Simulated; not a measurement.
# EuPd2: parallel and opposed starts

Aim: find out whether EuPd2 carries moments, and which collinear order costs least.

Method: LDA with U = 7.8 eV on Eu f; plane-wave spin-polarised DFT, collinear, default PAW files, self-consistent single point.

## (1) Starting point

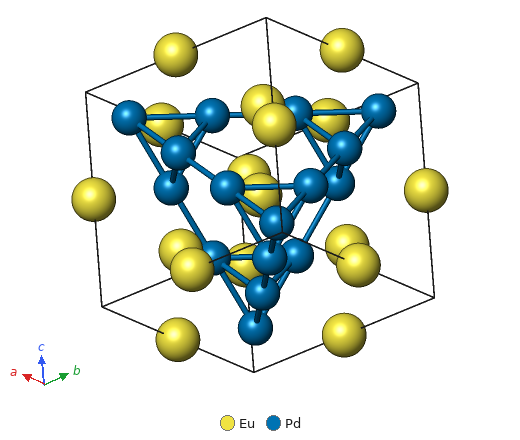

The starting structure, seen from a free direction (europium yellow, palladium blue). This picture shows the conventional cell, with its axes. Some periodic images of atoms are drawn too.

Structure file:

```cif
data_structure
_symmetry_space_group_name_H-M 'P 1'
_symmetry_Int_Tables_number 1
_cell_length_a 5.4949
_cell_length_b 5.4949
_cell_length_c 5.4949
_cell_angle_alpha 60.000
_cell_angle_beta 60.000
_cell_angle_gamma 60.000
_cell_volume 117.32
loop_
_atom_site_label
_atom_site_type_symbol
_atom_site_fract_x
_atom_site_fract_y
_atom_site_fract_z
_atom_site_occupancy
Eu1 Eu 0.25000 0.25000 0.25000 1
Eu2 Eu 0.00000 0.00000 0.00000 1
Pd3 Pd 0.62500 0.62500 0.12500 1
Pd4 Pd 0.62500 0.12500 0.62500 1
Pd5 Pd 0.62500 0.62500 0.62500 1
Pd6 Pd 0.12500 0.62500 0.62500 1
```

## (2) Run 1 (ferro ++)

A self-consistent run from these starting moments shows which magnetic state they lead to.

All moments start parallel, the simplest order.

Contents of input.yaml:

```yaml
crystal:
  lattice:
    - [0.0, 3.885494814, 3.885494814]
    - [3.885494814, 0.0, 3.885494814]
    - [3.885494814, 3.885494814, 0.0]
  atoms:
    - { symbol: Eu, position: [0.25, 0.25, 0.25], spin: 7.0 }
    - { symbol: Eu, position: [0.0, 0.0, 0.0], spin: 7.0 }
    - { symbol: Pd, position: [0.625, 0.625, 0.125] }
    - { symbol: Pd, position: [0.625, 0.125, 0.625] }
    - { symbol: Pd, position: [0.625, 0.625, 0.625] }
    - { symbol: Pd, position: [0.125, 0.625, 0.625] }
magnetization:
  spin_polarized: true
kpoints:
  mp_grid: { grid: [10, 10, 10] }
hamiltonian:
  xc: lda
  hubbard:
    sites: [{ species: Eu, l: f, u_eff: 7.8 }]
    projectors: ortho-atomic
scf:
  occupations: { method: fermi_dirac, width: 0.1 }
checkpoint:
  write: ground.run
  compress: false
  write_wavefunctions: false
  write_every: 100000
```

On the command line:

```bash
> dft run input.yaml --threads 4 --pin off --max-ram 8192MiB --backend cpu --events-out ev --progress --plain --runs-dir out
```

Numbers of over 12 decimals in the logs are rounded to 6 here.

The log of the run:

```text
Engine: dft, x86_64-unknown-linux-gnu
Pseudopotentials: kind: paw
Pseudopotential: Eu, paw, valence charge 17, recommended cutoff 420 eV (normal), Eu.paw
Pseudopotential: Pd, paw, valence charge 18, recommended cutoff 420 eV (normal), Pd.paw
Functional definition: SPW92
  exchange = slater_x
  correlation = pw_c
Crystal: 6 atoms, lattice volume = 117.319 Å³
Basis set: ecut = 420 eV, 2277 PW (Γ)
Bands: 72, of which v1, the nominal top of the filled ones, is band 53 counted from 1 (52 counted from 0)
Symmetry: 48 space group operations
Space group: Fd-3m (ITA 227), of the structure as read, at distance tolerance 4.9e-5 Å
Magnetic group: BNS 227.128 (UNI 1630), of the structure as read, at distance tolerance 4.9e-5 Å
k-points: 47 of 1000
Non-local potential: Eu, projectors of the file, l = 0: 3, l = 1: 2, l = 2: 2, l = 3: 3
Non-local potential: Pd, projectors of the file, l = 0: 2, l = 1: 2, l = 2: 2, l = 3: 1
PAW form: soft (Blöchl's): semilocal exchange-correlation on the pseudo side does not see the compensation charge
PAW frozen core: Eu, regenerated for the run's functional, and the local potential with it (the file was generated under x = pbe(κ = 0.804, μ = 0.219515), c = pbe(β = 0.066725))
PAW frozen core: Pd, regenerated for the run's functional, and the local potential with it (the file was generated under x = pbe(κ = 0.804, μ = 0.219515), c = pbe(β = 0.066725))
PAW one-centre angular grid: Eu, 590 points (default); XC on 64 Gauss nodes
PAW one-centre angular grid: Pd, 590 points (default); XC on 64 Gauss nodes
Initial density: superposition of atomic densities (chi_scale 0.1, normalization cell)
Initial wavefunctions: pseudopotential atomic-orbital guess
Functional: x = slater, c = lda
SCF iter   1: F=—  HF=-44528.721269 eV  |F-HF|=—  |Δ(HF+E_count)|=         —  Δρ=1.71e-1 (↑1.71e-1 ↓1.50e-1)  dr2=2.30e2  dr2_m=1.40e0  M=14.673 μB ∫|m|=15.369 μB  β_m=0.30  ethr=3.10e-3  ⟨swp⟩=5.4  Hψ=24048  notcnv=0  defer=75
preconditioner: auto → Kerker (q_TF=auto, 2.683 Å⁻¹)  [metal: Δε(μ)=0.013 eV  Ē_g=9.850 eV  σ=0.100 eV  W_gap=0.03  n_scr=50 (ndim 8)  ℏωp=28.7 eV  f_vac=0.000  D(μ)=9.16/eV (n_scr^D=112)]
spin=Collinear: Kerker preconditioning applied to the charge; magnetization (m = ρ↑ − ρ↓) channel mixes plain (no charge-response kernel on spin).
SCF iter   2: F=—  HF=-44511.134487 eV  |F-HF|=—  |Δ(HF+E_count)|=    1.76e1  Δρ=3.75e-2 (↑3.75e-2 ↓2.82e-2)  dr2=2.24e0  dr2_m=4.20e-1  M=14.156 μB ∫|m|=14.467 μB  β_m=0.31  ethr=3.10e-3  ⟨swp⟩=2.3  Hψ=14885  notcnv=0  defer=1
SCF iter   3: F=—  HF=-44512.045570 eV  |F-HF|=—  |Δ(HF+E_count)|=   9.11e-1  Δρ=2.85e-2 (↑2.85e-2 ↓1.95e-2)  dr2=1.24e0  dr2_m=2.12e-1  M=14.192 μB ∫|m|=14.511 μB  β_m=0.65  ethr=2.12e-3  ⟨swp⟩=2.1  Hψ=9480  notcnv=0
SCF iter   4: F=—  HF=-44513.030823 eV  |F-HF|=—  |Δ(HF+E_count)|=   9.85e-1  Δρ=6.41e-3 (↑6.41e-3 ↓3.05e-3)  dr2=3.96e-2  dr2_m=1.37e-2  M=14.203 μB ∫|m|=14.543 μB  β_m=0.61  ethr=1.17e-3  ⟨swp⟩=5.4  Hψ=20334  notcnv=0  defer=2
SCF iter   5: F=—  HF=-44513.052734 eV  |F-HF|=—  |Δ(HF+E_count)|=   2.19e-2  Δρ=2.49e-3 (↑2.49e-3 ↓1.70e-3)  dr2=8.64e-3  dr2_m=2.17e-3  M=14.186 μB ∫|m|=14.522 μB  β_m=0.67  ethr=3.74e-5  ⟨swp⟩=3.5  Hψ=14658  notcnv=0  defer=2
SCF iter   6: F=—  HF=-44513.078185 eV  |F-HF|=—  |Δ(HF+E_count)|=   2.55e-2  Δρ=1.69e-3 (↑1.69e-3 ↓8.29e-4)  dr2=4.22e-3  dr2_m=7.73e-4  M=14.181 μB ∫|m|=14.515 μB  β_m=0.84  ethr=8.15e-6  ⟨swp⟩=2.2  Hψ=11901  notcnv=0  defer=1
SCF iter   7: F=—  HF=-44513.082502 eV  |F-HF|=—  |Δ(HF+E_count)|=   4.32e-3  Δρ=3.60e-4 (↑3.60e-4 ↓1.61e-4)  dr2=2.43e-4  dr2_m=1.82e-5  M=14.176 μB ∫|m|=14.512 μB  β_m=0.91  ethr=3.98e-6  ⟨swp⟩=2.0  Hψ=11708  notcnv=0
SCF iter   8: F=—  HF=-44513.082423 eV  |F-HF|=—  |Δ(HF+E_count)|=   7.91e-5  Δρ=9.66e-5 (↑9.66e-5 ↓4.72e-5)  dr2=3.45e-5  dr2_m=1.72e-6  M=14.176 μB ∫|m|=14.513 μB  β_m=0.96  ethr=2.29e-7  ⟨swp⟩=2.4  Hψ=10355  notcnv=0
Initial density: handed on by an earlier stage of this run
iter 1 solved again at ethr=3.56e-8 eV; its pass at ethr=9.43e-7 eV (dr2=3.77e-5 eV) is discarded
SCF iter   1: F=—  HF=-44513.082458 eV  |F-HF|=—  |Δ(HF+E_count)|=         —  Δρ=7.32e-5 (↑7.32e-5 ↓4.59e-5)  dr2=2.14e-5  dr2_m=5.85e-7  M=14.175 μB ∫|m|=14.513 μB  ethr=3.56e-8  ⟨swp⟩=2.3  Hψ=51081  notcnv=0
iteration 1: the SCF starts in the orbital order of the open f shells that the search before it chose, by its bands or by converging an SCF in each of two, with that order's moments; no other order was found more than 0.2 meV higher (one found slightly lower counts as degenerate)
preconditioner: auto → Kerker (q_TF=auto, 2.683 Å⁻¹)  [metal: Δε(μ)=0.039 eV  Ē_g=11.028 eV  σ=0.100 eV  W_gap=0.10  n_scr=50 (ndim 8)  ℏωp=28.7 eV  f_vac=0.000  D(μ)=3.09/eV (n_scr^D=14)]
spin=Collinear: Kerker preconditioning applied to the charge; magnetization (m = ρ↑ − ρ↓) channel mixes plain (no charge-response kernel on spin).
SCF iter   2: F=—  HF=-44513.082516 eV  |F-HF|=—  |Δ(HF+E_count)|=   5.83e-5  Δρ=2.29e-4 (↑2.29e-4 ↓2.26e-4)  dr2=3.82e-4  dr2_m=1.48e-7  M=14.174 μB ∫|m|=14.511 μB  β_m=0.30  ethr=2.02e-8  ⟨swp⟩=2.4  Hψ=12314  notcnv=0
SCF iter   3: F=—  HF=-44513.082465 eV  |F-HF|=—  |Δ(HF+E_count)|=   5.11e-5  Δρ=6.49e-5 (↑6.49e-5 ↓6.44e-5)  dr2=4.85e-5  dr2_m=1.14e-8  M=14.175 μB ∫|m|=14.512 μB  β_m=0.36  ethr=2.02e-8  ⟨swp⟩=2.0  Hψ=11648  notcnv=0
SCF iter   4: F=—  HF=-44513.082458 eV  |F-HF|=—  |Δ(HF+E_count)|=   6.79e-6  Δρ=2.18e-5 (↑2.18e-5 ↓2.13e-5)  dr2=5.58e-6  dr2_m=8.25e-9  M=14.175 μB ∫|m|=14.512 μB  β_m=0.62  ethr=2.02e-8  ⟨swp⟩=2.3  Hψ=9806  notcnv=0
SCF iter   5: F=—  HF=-44513.082457 eV  |F-HF|=—  |Δ(HF+E_count)|=   1.26e-6  Δρ=1.20e-5 (↑1.20e-5 ↓8.29e-6)  dr2=5.69e-7  dr2_m=2.42e-8  M=14.175 μB ∫|m|=14.513 μB  β_m=0.58  ethr=5.26e-9  ⟨swp⟩=2.3  Hψ=10248  notcnv=0
SCF iter   6: F=-44513.082457 eV  HF=-44513.082457 eV  |F-HF|=2.87e-8  |Δ(HF+E_count)|=   2.33e-7  Δρ=3.35e-6 (↑3.35e-6 ↓3.27e-6)  dr2=6.19e-8  dr2_m=6.77e-10  M=14.175 μB ∫|m|=14.513 μB  ethr=9.43e-11  ⟨swp⟩=2.7  Hψ=21705  notcnv=0
SCF 1 converged in 6 iterations: F = -44513.082457 eV  dr2 = 6.19e-8
  greatest PAW one-centre occupation: 1.001 electrons in one spin orbital (limit 2), on the Eu atom at site 1 (counted from 0), in its partial waves of l = 0
SCF converged after 14 iterations (8 of them in the search for the orbital order of the open f shells)
Magnetization: 14.1750 μB (60.0875 up, 45.9125 down)
Absolute magnetization: 14.5130 μB (∫|ρ↑−ρ↓|, with the PAW one-centre terms)
Spin contamination: 0.1264 ħ² per cell (⟨S²⟩ above its minimum at these occupations)
Per-site moments (μB) at R_I (Å): [(6.957206, 1.328944), (6.957206, 1.328944), (-0.038207, 1.133327), (-0.038207, 1.133327), (-0.038207, 1.133327), (-0.038207, 1.133327)]
Free energy (F): -44513.082457 eV
Harris-Foulkes:  -44513.082457 eV  (|F-HF|=2.87e-8)
Internal energy: -44512.983157 eV  (E = F + TS)
E sigma→0 (E₀):  -44513.032807 eV
Entropy (-TS):   -0.099300 eV (-16.550 meV/atom)
Fermi energy:    16.322680 eV
--- Per-component energies (eV) ---
  E_band       = -651.391319
  E_kinetic    = 2762.943119
  E_local      = -11771.316429  (includes V_loc(G=0)·N_el)
  E_nonlocal   = 1866.418239
  E_hartree    = 4796.144983
  E_xc         = -1022.665648
  E_vxc        = -1251.153707  (∫ρ·V_xc dr)
  E_hubbard    = 0.448263  (on-site DFT+U / exact-exchange correction)
  E_vhub       = -53.425047  (the Hubbard potential's part of the band-sum identity)
  E_paw        = -26879.032708  (= ΣΔE_a)
  E_vpaw       = -1797.153767  (= ΣTr[D̂ρ^β])
  E_aug_tail   = 0.000817  (compensation charges beyond the density's cutoff)
  E_ewald      = -14270.916503
  E_core_change = 4.992712  (= ΣΔE_core)
  E_smearing   = -0.099300  (= −TS)
  E_closure    = 0.000000  (closes the sum)
  Σ components = -44513.082457   (vs F -44513.082457, Δ=0.00e0)
Occupation matrices written to <dir>
```

Elapsed: 23 s, on 4 threads of Intel Xeon Platinum 8488C (Sapphire Rapids), shared host; peak memory 1.1 GiB; 83 s of CPU time.

The column dr2 measures how far the density is from self-consistency, as an energy; F and HF (Harris–Foulkes) agree once it is small.

Site moment by atom:

| atom | site moment (μB) |
| --- | --- |
| Eu1 | 6.96 |
| Eu2 | 6.96 |
| Pd3 | -0.04 |
| Pd4 | -0.04 |
| Pd5 | -0.04 |
| Pd6 | -0.04 |

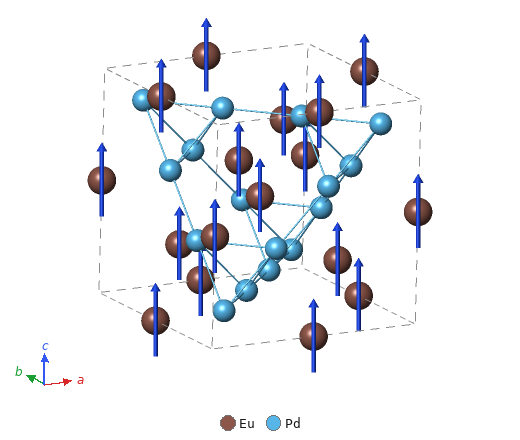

Site moment as arrows, the longest 6.96 μB. Up and down stand for the sign. Arrows give size and sign along the axis of quantisation, drawn up and down the page. Some periodic images of atoms are drawn too.

The run ends ferromagnetic, with moments up to 6.96 μB.

## (3) Order 2, typed as antiferro +−

Now an order with opposed moments, at the same cutoff and smearing.

input.yaml, as its differences from that of step 2:

```diff
@@ -7,3 +7,3 @@
     - { symbol: Eu, position: [0.25, 0.25, 0.25], spin: 7.0 }
-    - { symbol: Eu, position: [0.0, 0.0, 0.0], spin: 7.0 }
+    - { symbol: Eu, position: [0.0, 0.0, 0.0], spin: -7.0 }
     - { symbol: Pd, position: [0.625, 0.625, 0.125] }
```

The log of the run:

```text
[...]
Crystal: 6 atoms, lattice volume = 117.319 Å³
Basis set: ecut = 420 eV, 2277 PW (Γ)
Bands: 72, of which v1, the nominal top of the filled ones, is band 53 counted from 1 (52 counted from 0)
Symmetry: 24 space group operations
[...]
k-points: 47 of 1000 (time reversal used)
[...]
Starting magnetic order: antiferromagnet; an inversion exchanges its spin sublattices: spin-degenerate at every k-point
[...]
SCF iter   1: F=—  HF=-44528.735284 eV  |F-HF|=—  |Δ(HF+E_count)|=         —  Δρ=1.62e-1 (↑1.62e-1 ↓1.62e-1)  dr2=2.35e2  dr2_m=1.37e0  M=0.000 μB ∫|m|=14.958 μB  β_m=0.30  ethr=3.10e-3  ⟨swp⟩=5.1  Hψ=23531  notcnv=0  defer=137
[...]
SCF iter   6: F=-44513.047495 eV  HF=-44513.047495 eV  |F-HF|=1.58e-8  |Δ(HF+E_count)|=   3.60e-8  Δρ=2.28e-6 (↑2.03e-6 ↓2.28e-6)  dr2=2.13e-8  dr2_m=2.57e-10  M=0.000 μB ∫|m|=14.109 μB  ethr=9.43e-11  ⟨swp⟩=3.6  Hψ=16996  notcnv=0
SCF 1 converged in 6 iterations: F = -44513.047495 eV  dr2 = 2.13e-8
[...]
SCF converged after 15 iterations (9 of them in the search for the orbital order of the open f shells)
Magnetization: 0.0000 μB (53.0000 up, 53.0000 down)
Absolute magnetization: 14.1133 μB (∫|ρ↑−ρ↓|, with the PAW one-centre terms)
[...]
Per-site moments (μB) at R_I (Å): [(6.918915, 1.328944), (-6.918913, 1.328944), (-9.260983422919522e-8, 1.133327), (-9.260983383140271e-8, 1.133327), (-9.260983368912975e-8, 1.133327), (-9.260983401685621e-8, 1.133327)]
Free energy (F): -44513.047495 eV
[...]
Internal energy: -44512.946614 eV  (E = F + TS)
E sigma→0 (E₀):  -44512.997054 eV
Entropy (-TS):   -0.100881 eV (-16.814 meV/atom)
Fermi energy:    16.335597 eV
[...]
Occupation matrices written to <dir>
```

Wall time 31 s (4 threads); peak memory 1.2 GiB.

Site moment by atom:

| atom | site moment (μB) |
| --- | --- |
| Eu1 | 6.92 |
| Eu2 | -6.92 |
| Pd3 | 0.00 |
| Pd4 | 0.00 |
| Pd5 | 0.00 |
| Pd6 | 0.00 |

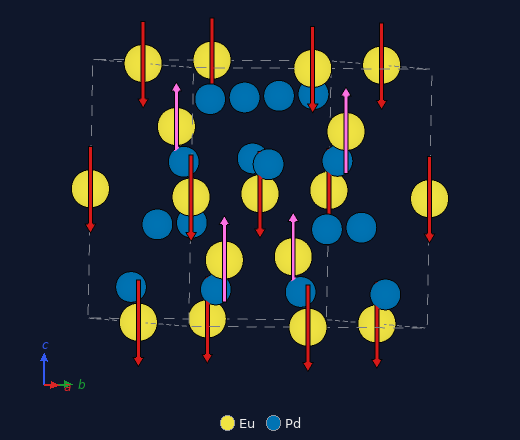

Site moment as arrows, the longest 6.92 μB. Up and down stand for the sign. Arrows give size and sign along the axis of quantisation, drawn up and down the page. The two directions have two colours. Some periodic images of atoms are drawn too.

The run ends antiferromagnetic, with moments up to 6.92 μB, 5.83 meV an atom above the first run in free energy.

## (4) Order 3, typed as antiferro q=(0,0,1/2) +−+−

Wavevectors q are in fractions of the reciprocal vectors of the first cell as typed.

This order needs a doubled cell of 12 atoms.

input.yaml, the sections that differ from step 3:

```yaml
crystal:
  lattice:
    - [0.0, 3.885494814, 3.885494814]
    - [3.885494814, 0.0, 3.885494814]
    - [7.770989628, 7.770989628, 0.0]
  atoms:
    - { symbol: Eu, position: [0.25, 0.25, 0.125], spin: 7.0 }
    - { symbol: Eu, position: [0.25, 0.25, 0.625], spin: -7.0 }
    - { symbol: Eu, position: [0.0, 0.0, 0.0], spin: 7.0 }
    - { symbol: Eu, position: [0.0, 0.0, 0.5], spin: -7.0 }
    - { symbol: Pd, position: [0.625, 0.625, 0.0625] }
    - { symbol: Pd, position: [0.625, 0.625, 0.5625] }
    - { symbol: Pd, position: [0.625, 0.125, 0.3125] }
    - { symbol: Pd, position: [0.625, 0.125, 0.8125] }
    - { symbol: Pd, position: [0.625, 0.625, 0.3125] }
    - { symbol: Pd, position: [0.625, 0.625, 0.8125] }
    - { symbol: Pd, position: [0.125, 0.625, 0.3125] }
    - { symbol: Pd, position: [0.125, 0.625, 0.8125] }
kpoints:
  mp_grid: { grid: [10, 10, 5] }
# magnetization, hamiltonian, scf, checkpoint: as in step 3
```

The log of the run:

```text
[...]
Crystal: 12 atoms, lattice volume = 234.638 Å³
Basis set: ecut = 420 eV, 4553 PW (Γ)
Bands: 144, of which v1, the nominal top of the filled ones, is band 106 counted from 1 (105 counted from 0)
Symmetry: 12 space group operations
[...]
k-points: 58 of 500
[...]
Free energy (F): -89026.131092 eV
[...]
Internal energy: -89025.929409 eV  (E = F + TS)
E sigma→0 (E₀):  -89026.030250 eV
Entropy (-TS):   -0.201682 eV (-16.807 meV/atom)
Fermi energy:    16.334889 eV
[...]
Occupation matrices written to <dir>
[key lines of the parts left out:]
SCF converged after 19 iterations (10 of them in the search for the orbital order of the open f shells)
Magnetization: 0.0000 μB (106.0000 up, 106.0000 down)
```

It took 2.4 min on 4 threads; peak memory 3.4 GiB; 9.4 min of CPU time.

Site moment by atom:

| atom | site moment (μB) |
| --- | --- |
| Eu1 | 6.94 |
| Eu2 | -6.94 |
| Eu3 | 6.94 |
| Eu4 | -6.94 |
| Pd5 | -0.03 |
| Pd6 | 0.03 |
| Pd7 | 0.00 |
| Pd8 | 0.00 |
| Pd9 | 0.00 |
| Pd10 | 0.00 |
| Pd11 | 0.00 |
| Pd12 | 0.00 |

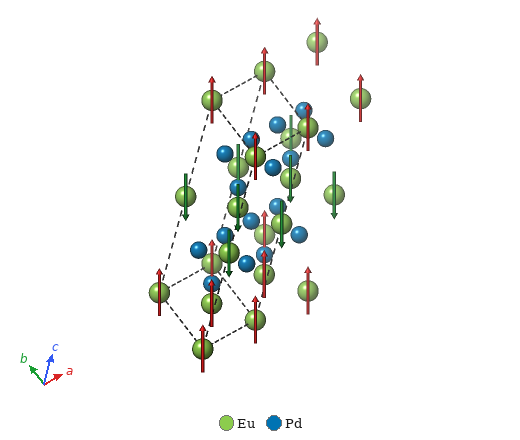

Site moment as arrows, the longest 6.94 μB. Up and down stand for the sign. Arrows give size and sign along the axis of quantisation, drawn up and down the page. The two directions have two colours. 2×1×1 cells are drawn. Some periodic images of atoms are drawn too.

The run ends antiferromagnetic, with moments up to 6.94 μB, 2.82 meV an atom above the first run in free energy.

(Part 1 of 2 ends here.)

[Logs and program files are shortened in this print: banners, set-up blocks, solver, clock and traceback lines can be left out without a mark of their own.]

[Logs are printed without paths, hosts, clocks, repeated set-up lines and the standing remarks that a program may print on its own settings, such as how far it seeks lower states.]

[Hosts, paths, dates, database ids (printed as entryN), source tags and the programs' standing remarks are cut or masked in the printed files.]

[Where a cell is said to come from a database of computed structures, the database is the Materials Project.]
